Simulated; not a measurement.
# C₆H₁₀GeO₆: a spread of methods and bases

How do the results and run time of C₆H₁₀GeO₆ respond when the settings are drawn wide?

The runs use an electronic-structure code, Gaussian basis; the settings change from run to run.

### 1 The molecule

The structure was relaxed beforehand with PBE0-D4 in a triple-zeta def2 set.

23 atoms, charge 0, spin multiplicity 1.

Atoms are counted from 1 here; the program's logs count them from 0.

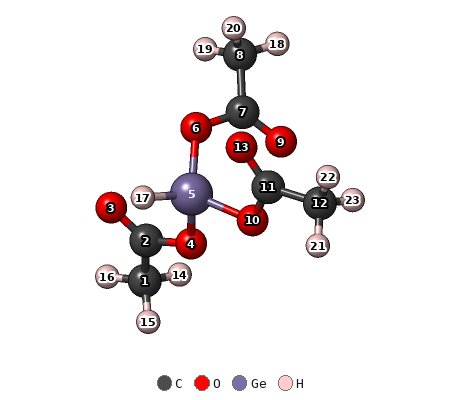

The structure; carbon dark grey, oxygen red, germanium purple, hydrogen pink; atoms are numbered from 1 in the order of the file.

### 2 SVWN5/cc-pVTZ-DK

Set apart from the defaults: atoms shaken by 0.08 Å, a grid of angular degree 11, relativity set to none.

Contents of in.yaml:

```yaml
crystal:
  periodic: [false, false, false]
  atoms:
    - {symbol: C, position_ang: [1.912353, 2.830636, -2.206461]}
    - {symbol: C, position_ang: [0.968351, 2.360799, -1.249426]}
    - {symbol: O, position_ang: [0.757708, 2.827152, -0.201525]}
    - {symbol: O, position_ang: [0.442692, 1.164976, -1.447493]}
    - {symbol: Ge, position_ang: [-0.829480, 0.802643, -0.075502]}
    - {symbol: O, position_ang: [0.340070, 0.456063, 1.487253]}
    - {symbol: C, position_ang: [1.022220, -0.731794, 1.436945]}
    - {symbol: C, position_ang: [1.682425, -0.807236, 2.744525]}
    - {symbol: O, position_ang: [0.994556, -1.381826, 0.648344]}
    - {symbol: O, position_ang: [-1.331522, -0.619856, -0.890656]}
    - {symbol: C, position_ang: [-2.311154, -1.303538, 0.012448]}
    - {symbol: C, position_ang: [-2.776136, -2.517974, -0.631378]}
    - {symbol: O, position_ang: [-2.323294, -0.830120, 1.124380]}
    - {symbol: H, position_ang: [2.757608, 1.904873, -2.386898]}
    - {symbol: H, position_ang: [1.393773, 2.707712, -3.212537]}
    - {symbol: H, position_ang: [2.278071, 3.630952, -2.120751]}
    - {symbol: H, position_ang: [-1.792616, 1.698072, 0.219050]}
    - {symbol: H, position_ang: [2.392701, -1.748883, 2.834514]}
    - {symbol: H, position_ang: [2.136847, 0.060371, 2.982930]}
    - {symbol: H, position_ang: [0.939604, -0.890871, 3.536380]}
    - {symbol: H, position_ang: [-3.259733, -2.448868, -1.605917]}
    - {symbol: H, position_ang: [-3.548351, -3.051772, 0.131882]}
    - {symbol: H, position_ang: [-1.908408, -3.376614, -0.878340]}
basis:
  gaussian: {orbitals: cc-pVTZ-DK, final_grid: {core_spheres: 5, valence_spheres: 4, degree: 11}}
hamiltonian: {xc: {name: SVWN5}, pseudopotentials: {relativity: none}}
```

Launch:

```
$ dft run in.yaml --threads 11 --pin off --events-out ev --progress --plain --max-ram 174080MiB --backend cuda --devices 0, --max-vram 75GiB
```

Output:

```text
Functional definition: SVWN5
  name "SVWN5"
  cite "Dirac, Proc. Camb. Phil. Soc. 26, 376 (1930) doi:10.1017/S0305004100016108"
  cite "Slater, Phys. Rev. 81, 385 (1951) doi:10.1103/PhysRev.81.385"
  cite "Vosko, Wilk & Nusair, Can. J. Phys. 58, 1200 (1980) doi:10.1139/p80-159"
  exchange = slater_x
  correlation = vwn5_c
2965 factors; their error is unknown
mean field evaluation 1: about -74570.1875 eV, gradient 1.4e2 eV
mean field evaluation 2: about -74444.4903 eV, gradient 2.6e2 eV
mean field evaluation 4: about -74603.9604 eV, gradient 2.6e1 eV
mean field evaluation 8: about -74605.2147 eV, gradient 1.3e0 eV
mean field evaluation 16: about -74605.2014 eV, gradient 8.2e-6 eV
mean field -74605.20139874 eV, -2741.6905821820 hartree, gradient 8.2e-6 eV, S^2 0.000000; 0 other end points of the search recorded, 0 dependent functions left out
reference -74605.20143084 eV, -2741.6905833617 hartree; 63, 63 occupied and 480, 480 virtual orbitals, 2965 factors
WARN: the results are in doubt because the basis set is contracted for relativity, which is off
Total energy: -74605.20143084 eV, -2741.6905833617 hartree
In doubt: the basis set is contracted for relativity, which is off
```

Run time: 2.4 s. Hardware: 1 × H100 with 11 threads of AMD EPYC 7R13, shared host.

### 3 PBEsol/6-31G*

Set apart from the defaults: charge -1, multiplicity 2, restricted open-shell orbitals, finite nuclei, D3(BJ) dispersion.

Contents of in.yaml:

```yaml
crystal:
  periodic: [false, false, false]
  atoms:
    - {symbol: C, position_ang: [1.940564, 2.674394, -2.319551]}
    - {symbol: C, position_ang: [1.005472, 2.300736, -1.216283]}
    - {symbol: O, position_ang: [0.802768, 2.955454, -0.220313]}
    - {symbol: O, position_ang: [0.386847, 1.139064, -1.421136]}
    - {symbol: Ge, position_ang: [-0.734331, 0.721531, -0.063868]}
    - {symbol: O, position_ang: [0.232633, 0.400269, 1.404619]}
    - {symbol: C, position_ang: [0.981580, -0.708276, 1.468129]}
    - {symbol: C, position_ang: [1.650615, -0.849449, 2.798286]}
    - {symbol: O, position_ang: [1.082368, -1.480590, 0.551560]}
    - {symbol: O, position_ang: [-1.430086, -0.726667, -0.901642]}
    - {symbol: C, position_ang: [-2.213095, -1.385737, -0.058497]}
    - {symbol: C, position_ang: [-2.790573, -2.640989, -0.618752]}
    - {symbol: O, position_ang: [-2.397728, -0.967270, 1.065063]}
    - {symbol: H, position_ang: [2.698862, 1.896825, -2.429854]}
    - {symbol: H, position_ang: [1.393015, 2.725939, -3.262483]}
    - {symbol: H, position_ang: [2.409382, 3.630540, -2.102258]}
    - {symbol: H, position_ang: [-1.778071, 1.780852, 0.220782]}
    - {symbol: H, position_ang: [2.291469, -1.727365, 2.798874]}
    - {symbol: H, position_ang: [2.231042, 0.048254, 3.017559]}
    - {symbol: H, position_ang: [0.888023, -0.939687, 3.574561]}
    - {symbol: H, position_ang: [-3.267937, -2.438814, -1.578508]}
    - {symbol: H, position_ang: [-3.502014, -3.070400, 0.081712]}
    - {symbol: H, position_ang: [-1.975905, -3.345213, -0.802301]}
basis:
  gaussian: {orbitals: "6-31G*", nuclear_model: gaussian}
total_charge: -1
magnetization: {spin_polarized: false, initial_magnetization: 1}
hamiltonian: {xc: {name: PBEsol}, dispersion: d3bj}
output: {forces: true}
```

Launch:

```
$ dft run in.yaml --threads 11 --pin off --events-out ev --progress --plain --max-ram 174080MiB --backend cpu
```

Output (excerpt; [...] marks lines left out):

```text
Functional definition: PBEsol
  name "PBEsol"
  cite "Perdew et al., Phys. Rev. Lett. 100, 136406 (2008) doi:10.1103/PhysRevLett.100.136406"
  cite "Perdew, Burke & Ernzerhof, Phys. Rev. Lett. 77, 3865 (1996) doi:10.1103/PhysRevLett.77.3865"
  parent pbesol
[...]
2599 factors; their error is unknown
[...]
mean field -75042.36662717 eV, -2757.7561080056 hartree, gradient 6.7e-6 eV, S^2 0.750000; 10 other end points of the search recorded, 0 dependent functions left out
[...]
reference -75042.36667566 eV, -2757.7561097876 hartree; 64, 63 occupied and 171, 172 virtual orbitals, 2599 factors
Total energy: -75042.63165901 eV, -2757.7658477458 hartree
Atom 0 at     1.940564     2.674394    -2.319551 Å, force    -0.270595    -0.351909     0.425613 eV/Å
Atom 1 at     1.005472     2.300736    -1.216283 Å, force     0.742160    -0.587352    -2.163710 eV/Å
[...]
Atom 13 at     2.698862     1.896825    -2.429854 Å, force     0.609643    -0.411445    -0.273435 eV/Å
Atom 14 at     1.393015     2.725939    -3.262483 Å, force    -0.159505     0.093390    -0.672643 eV/Å
Atom 15 at     2.409382     3.630540    -2.102258 Å, force     0.232330     0.447726     0.099905 eV/Å
Atom 16 at    -1.778071     1.780852     0.220782 Å, force    -0.268850     0.268703     0.078016 eV/Å
Atom 17 at     2.291469    -1.727365     2.798874 Å, force     0.336516    -0.436930     0.022506 eV/Å
Atom 18 at     2.231042     0.048254     3.017559 Å, force     0.366287     0.488898     0.244740 eV/Å
Atom 19 at     0.888023    -0.939687     3.574561 Å, force    -0.270079    -0.060104     0.446082 eV/Å
Atom 20 at    -3.267937    -2.438814    -1.578508 Å, force    -0.374173    -0.054428    -0.634488 eV/Å
Atom 21 at    -3.502014    -3.070400     0.081712 Å, force    -0.336861    -0.205957     0.320993 eV/Å
Atom 22 at    -1.975905    -3.345213    -0.802301 Å, force     0.319264    -0.616965    -0.217409 eV/Å
Dipole moment:    -0.003238    -0.068476    -0.106288 e Å
```

It took 17 s on 11 threads of AMD EPYC 7R13, shared host.

Largest force 3.781 eV/Å.

### 4 wB97M-V/def2-TZVP

Options: coordinates scaled by 1.05, density fitting with cc-pVTZ-jkfit, relativity set to scalar.

Contents of in.yaml:

```yaml
crystal:
  periodic: [false, false, false]
  atoms:
    - {symbol: C, position_ang: [2.037592, 2.808114, -2.435528]}
    - {symbol: C, position_ang: [1.055746, 2.415773, -1.277097]}
    - {symbol: O, position_ang: [0.842906, 3.103226, -0.231329]}
    - {symbol: O, position_ang: [0.406190, 1.196017, -1.492193]}
    - {symbol: Ge, position_ang: [-0.771047, 0.757607, -0.067061]}
    - {symbol: O, position_ang: [0.244265, 0.420282, 1.474850]}
    - {symbol: C, position_ang: [1.030659, -0.743690, 1.541535]}
    - {symbol: C, position_ang: [1.733145, -0.891921, 2.938200]}
    - {symbol: O, position_ang: [1.136486, -1.554620, 0.579138]}
    - {symbol: O, position_ang: [-1.501591, -0.763000, -0.946724]}
    - {symbol: C, position_ang: [-2.323750, -1.455023, -0.061422]}
    - {symbol: C, position_ang: [-2.930102, -2.773038, -0.649690]}
    - {symbol: O, position_ang: [-2.517615, -1.015633, 1.118316]}
    - {symbol: H, position_ang: [2.833805, 1.991666, -2.551347]}
    - {symbol: H, position_ang: [1.462666, 2.862236, -3.425607]}
    - {symbol: H, position_ang: [2.529852, 3.812067, -2.207371]}
    - {symbol: H, position_ang: [-1.866975, 1.869895, 0.231821]}
    - {symbol: H, position_ang: [2.406042, -1.813733, 2.938818]}
    - {symbol: H, position_ang: [2.342594, 0.050667, 3.168437]}
    - {symbol: H, position_ang: [0.932424, -0.986671, 3.753289]}
    - {symbol: H, position_ang: [-3.431334, -2.560755, -1.657433]}
    - {symbol: H, position_ang: [-3.677115, -3.223920, 0.085798]}
    - {symbol: H, position_ang: [-2.074700, -3.512474, -0.842417]}
basis:
  gaussian: {orbitals: def2-TZVP, fitting: {mean_field: cc-pVTZ-jkfit}}
hamiltonian: {xc: {name: wB97M-V}, pseudopotentials: {relativity: scalar}}
output: {forces: true}
```

Launch:

```
$ dft run in.yaml --threads 11 --pin off --events-out ev --progress --plain --max-ram 174080MiB --backend cuda --devices 0, --max-vram 75GiB
```

Output (excerpt; [...] marks lines left out):

```text
Functional definition: wB97M-V
  name "wB97M-V"
  cite "Mardirossian & Head-Gordon, J. Chem. Phys. 144, 214110 (2016) doi:10.1063/1.4952647"
  cite "Becke, J. Chem. Phys. 107, 8554 (1997) doi:10.1063/1.475007"
  cite "Vydrov & Van Voorhis, J. Chem. Phys. 133, 244103 (2010) doi:10.1063/1.3521275"
  # Of w^i u^j: cxij and so on, Table III.
[...]
  gx(w, u) = 1 - cx + cx01*u + cx10*w
  gss(w, u) = css00 + css04*u^4 + css10*w + css20*w^2 + css43*w^4*u^3
  gos(w, u) = cos00 + cos10*w + (cos20 + cos21*u)*w^2 + (cos60 + cos61*u)*w^6
[...]
      + integral(e_c_pw_mod_opposite_spin*gos(b97_w_opposite, b97_u_opposite)) + vv10(b, c)
1455 factors; integrals over basis functions are off by at most 7.0e-1 eV
1455 factors; integrals over basis functions are off by at most 4.0e-7 eV
[...]
Atom 13 at     2.833805     1.991666    -2.551347 Å, force    -1.193007     1.163520     0.243395 eV/Å
Atom 14 at     1.462666     2.862236    -3.425607 Å, force     0.770778    -0.083123     1.495440 eV/Å
Atom 15 at     2.529852     3.812067    -2.207371 Å, force    -0.788743    -1.492644    -0.250777 eV/Å
Atom 16 at    -1.866975     1.869895     0.231821 Å, force     1.030068    -1.024195    -0.243427 eV/Å
Atom 17 at     2.406042    -1.813733     2.938818 Å, force    -1.030508     1.357411    -0.102934 eV/Å
Atom 18 at     2.342594     0.050667     3.168437 Å, force    -0.904212    -1.358198    -0.420193 eV/Å
Atom 19 at     0.932424    -0.986671     3.753289 Å, force     1.116123     0.127764    -1.253027 eV/Å
Atom 20 at    -3.431334    -2.560755    -1.657433 Å, force     0.741581    -0.225592     1.496967 eV/Å
Atom 21 at    -3.677115    -3.223920     0.085798 Å, force     1.129347     0.755979    -1.033586 eV/Å
Atom 22 at    -2.074700    -3.512474    -0.842417 Å, force    -1.202343     1.131300     0.322388 eV/Å
Dipole moment:    -0.020001    -0.062907    -0.280540 e Å
```

It took 4 s on 1 × H100 with 11 threads of AMD EPYC 7R13, shared host.

Largest force 4.771 eV/Å, dipole 1.38 D.

### 5 PBE0-DH/pcseg-2

This run has charge +1, multiplicity 2.

Contents of in.yaml:

```yaml
crystal:
  periodic: [false, false, false]
  atoms:
    - {symbol: C, position_ang: [1.940564, 2.674394, -2.319551]}
    - {symbol: C, position_ang: [1.005472, 2.300736, -1.216283]}
    - {symbol: O, position_ang: [0.802768, 2.955454, -0.220313]}
    - {symbol: O, position_ang: [0.386847, 1.139064, -1.421136]}
    - {symbol: Ge, position_ang: [-0.734331, 0.721531, -0.063868]}
    - {symbol: O, position_ang: [0.232633, 0.400269, 1.404619]}
    - {symbol: C, position_ang: [0.981580, -0.708276, 1.468129]}
    - {symbol: C, position_ang: [1.650615, -0.849449, 2.798286]}
    - {symbol: O, position_ang: [1.082368, -1.480590, 0.551560]}
    - {symbol: O, position_ang: [-1.430086, -0.726667, -0.901642]}
    - {symbol: C, position_ang: [-2.213095, -1.385737, -0.058497]}
    - {symbol: C, position_ang: [-2.790573, -2.640989, -0.618752]}
    - {symbol: O, position_ang: [-2.397728, -0.967270, 1.065063]}
    - {symbol: H, position_ang: [2.698862, 1.896825, -2.429854]}
    - {symbol: H, position_ang: [1.393015, 2.725939, -3.262483]}
    - {symbol: H, position_ang: [2.409382, 3.630540, -2.102258]}
    - {symbol: H, position_ang: [-1.778071, 1.780852, 0.220782]}
    - {symbol: H, position_ang: [2.291469, -1.727365, 2.798874]}
    - {symbol: H, position_ang: [2.231042, 0.048254, 3.017559]}
    - {symbol: H, position_ang: [0.888023, -0.939687, 3.574561]}
    - {symbol: H, position_ang: [-3.267937, -2.438814, -1.578508]}
    - {symbol: H, position_ang: [-3.502014, -3.070400, 0.081712]}
    - {symbol: H, position_ang: [-1.975905, -3.345213, -0.802301]}
basis:
  gaussian: {orbitals: pcseg-2}
total_charge: 1
magnetization: {spin_polarized: true, initial_magnetization: 1}
hamiltonian: {xc: {name: PBE0-DH}}
output: {forces: true}
```

The command is unchanged.

Output (excerpt; [...] marks lines left out):

```text
Functional definition: PBE0-DH
  name "PBE0-DH"
  cite "Brémond & Adamo, J. Chem. Phys. 135, 024106 (2011) doi:10.1063/1.3604569"
  cite "Perdew, Burke & Ernzerhof, Phys. Rev. Lett. 77, 3865 (1996) doi:10.1103/PhysRevLett.77.3865"
[...]
3284 factors; integrals over basis functions are off by at most 9.2e-4 eV
[...]
mean field -75145.55838194 eV, -2761.5483350474 hartree, gradient 9.7e-6 eV, S^2 0.758950; 6 other end points of the search recorded, 0 dependent functions left out
21 core orbitals not correlated: weight in the atoms' cores, before any rotation towards them, 1.000 or more for the frozen orbitals, at most 0.000 for the correlated occupied ones
reference -75145.55841937 eV, -2761.5483364230 hartree; 42, 41 occupied and 480, 481 virtual orbitals, 3284 factors
second order -82.80214378 eV of doubles, -0.00000000 eV of singles
[...]
Atom 13 at     2.698862     1.896825    -2.429854 Å, force    -0.112992     0.110254     0.013338 eV/Å
Atom 14 at     1.393015     2.725939    -3.262483 Å, force     0.076089    -0.010064     0.146430 eV/Å
Atom 15 at     2.409382     3.630540    -2.102258 Å, force    -0.094913    -0.160862    -0.021473 eV/Å
Atom 16 at    -1.778071     1.780852     0.220782 Å, force     0.204450    -0.182560     0.174161 eV/Å
Atom 17 at     2.291469    -1.727365     2.798874 Å, force     0.007792     0.087388     0.179195 eV/Å
Atom 18 at     2.231042     0.048254     3.017559 Å, force    -0.097869     0.032141    -0.415531 eV/Å
Atom 19 at     0.888023    -0.939687     3.574561 Å, force    -0.203363    -0.060029    -0.340441 eV/Å
Atom 20 at    -3.267937    -2.438814    -1.578508 Å, force     0.083947    -0.027921     0.141550 eV/Å
Atom 21 at    -3.502014    -3.070400     0.081712 Å, force     0.120463     0.085532    -0.109406 eV/Å
Atom 22 at    -1.975905    -3.345213    -0.802301 Å, force    -0.125863     0.087213    -0.001250 eV/Å
Dipole moment:     0.877971    -0.922115     0.607264 e Å
```

It took 16 s on 1 × H100 with 11 threads of AMD EPYC 7R13, shared host; peak host memory 5.8 GiB.

Largest force 5.589 eV/Å, ⟨S²⟩ 0.759.

(Part 1 of 2 ends here.)
